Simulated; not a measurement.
# Phonon branches of EuS

EuS in the cubic space group Fm3̄m, with a = 5.904 Å. Frequencies computed with PBE+D3(BJ)+U from force constants that density-functional perturbation theory gave on 4 × 4 × 4 wavevectors, at the computed lattice constants. Acoustic and optical branches have colours of their own. The density of states is smoothed a little.

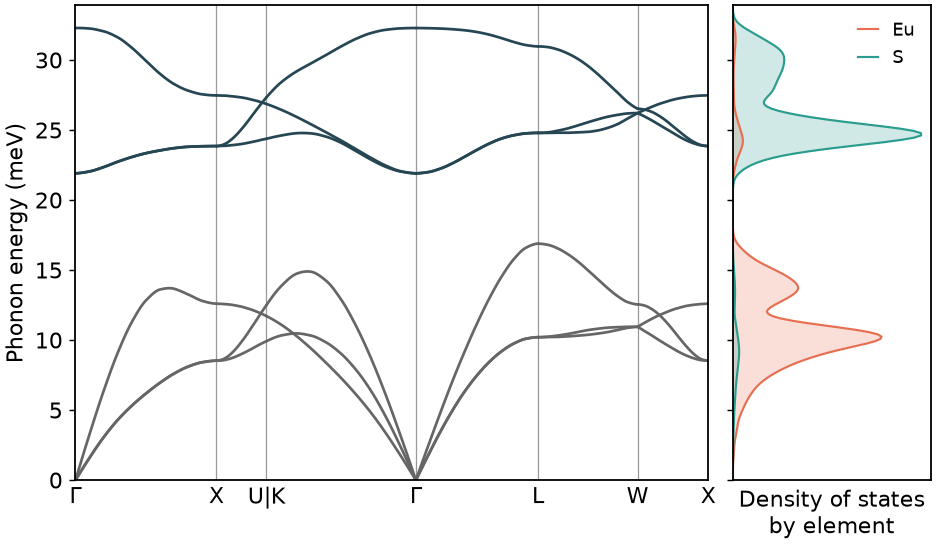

On the lines shown the spectrum ends at 32.3 meV, at Γ. Between 16.9 and 21.9 meV there are no modes; this gap parts the acoustic from the optical branches. Eu has most of the kinetic energy under the gap (about 95 %), S over it (about 95 %). Half of the modes lie below 16.9 meV, and the density of states is highest near 24.7 meV. The slopes of the acoustic branches next to Γ give speeds of sound towards X of 2.3 km/s for the two transverse waves and 4.7 km/s for the longitudinal one. Along Γ–X, for example, the two lowest branches coincide: they are the transverse acoustic pair, which reaches 8.5 meV at X. At 300 K the thermal energy kT corresponds to 25.9 meV; the harmonic heat capacity then reaches 95 % of the classical 3R per mole of atoms. The zero-point energy comes to 27.7 meV per atom. Close to Γ the long-range electric field of the longitudinal optical vibrations matters: towards X the highest mode starts at 32.3 meV, while without that field no zone-centre mode would lie above 21.9 meV.

The run is spin-polarised and ferromagnetic; other magnetic orders weren't compared here.

Run time: 25 min on 4 threads of Arm Neoverse N1, shared host (DFPT phonons, PBE+U+D3(BJ), spin-polarised, EuS, 2 atoms, k-mesh 12×12×12, cutoff 420 eV, q-mesh 4×4×4).
